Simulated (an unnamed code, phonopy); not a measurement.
## MgS (Niningerite): B_T against temperature, fitted and tested on a withheld row

System: MgS (Niningerite), 1 Mg and 1 S in the cell, space group Fm-3m. Cell as run: a = 3.679, b = 3.679, c = 3.679 Å, angles 60.0, 60.0, 60.0°, 2 atoms. From the study “MgS (Niningerite, Fm-3m): thermal expansion from first principles”.

Method: DFT r2SCAN, scalar-relativistic, plane waves, PAW (unnamed code).

Phonopy-qha, vinet fit of F(V) at each temperature.

Results; the value marked ? is withheld:

```tsv
temperature (K)	B_T (GPa)
100	77.40
150	76.52
200	75.50
250	74.42
300	73.30
350	?
400	70.93
450	69.70
500	68.43
550	67.12
600	65.78
650	64.40
700	62.99
750	61.53
```

**Question.** Choose a law, fit it, and give the withheld B_T (temperature = 350 K).

**Law.** Once most modes are excited, both the growth of the volume and the vibrations' own part of the curvature go almost in proportion to T, so B_T is close to a straight line. Only rows from 300 K up are used. In symbols, B_T = c0 + c1 τ, τ = T/100 K, with B_T in GPa.

**Fit.** Least squares on 9 rows: the means are 5.44444 for τ and 67.1311 for the value; the sums about the means are Sxx = 17.2222 and Sxy = -45.1594. So c1 = Sxy/Sxx = -2.6222 and c0 = 67.1311 − c1 × 5.44444 = 81.4073.

```tsv
temperature (K)	τ	computed	fit	computed − fit
300	3	73.30	73.541	-0.241
400	4	70.93	70.919	0.011
450	4.5	69.70	69.607	0.093
500	5	68.43	68.296	0.134
550	5.5	67.12	66.985	0.135
600	6	65.78	65.674	0.106
650	6.5	64.40	64.363	0.037
700	7	62.99	63.052	-0.062
750	7.5	61.53	61.741	-0.211
```

The modulus falls by 2.62 GPa for each 100 K, 3.6 % of its value at 300 K.

**Prediction.** At temperature = 350 K, τ = 3.5, so the law predicts 72.230 GPa. The computed value is 72.13 GPa, 0.100 below the prediction (0.1 % of it). The row lies between fitted rows, so this is an interpolation. The miss is smaller than the rms residual of the fit, 0.135.

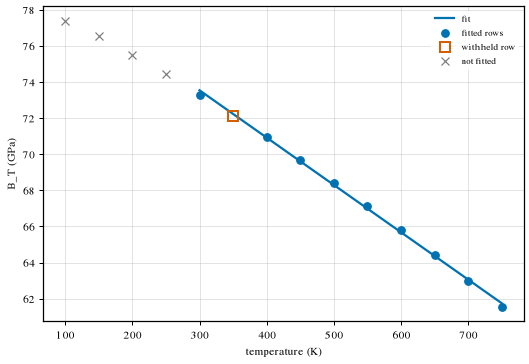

The rows, the fitted law and the withheld row.

Measured cost of this study's runs, whether or not they are used above (unnamed code, r2SCAN, MgS, 2 atoms), all on 8 threads of Arm Neoverse V2, shared host:

| run | k-mesh | cutoff | q-mesh | runs | wall time |
| --- | --- | --- | --- | --- | --- |
| SCF | 6×6×6 | 500 eV | – | 1 | 0.5 s |
| cell relaxation | 8×8×8 | 500 eV | – | 2 | 1.1 s each |
| DFPT phonons and thermal expansion | 8×8×8 | 580 eV | 4×4×4 | 1 | 17 min |

[Logs are printed without paths, hosts, clocks, repeated set-up lines and the standing remarks that a program may print on its own settings, such as how far it seeks lower states.]

[Hosts, paths, dates, database ids (printed as entryN), source tags and the programs' standing remarks are cut or masked in the printed files.]

[A step with changed settings may run another functional than the one named; its input shows which.]

[Pressures of single members of a volume series are the stress at the run's cutoff; with an incomplete basis they can lie off −dE/dV of the same runs, and they are not shown converged.]
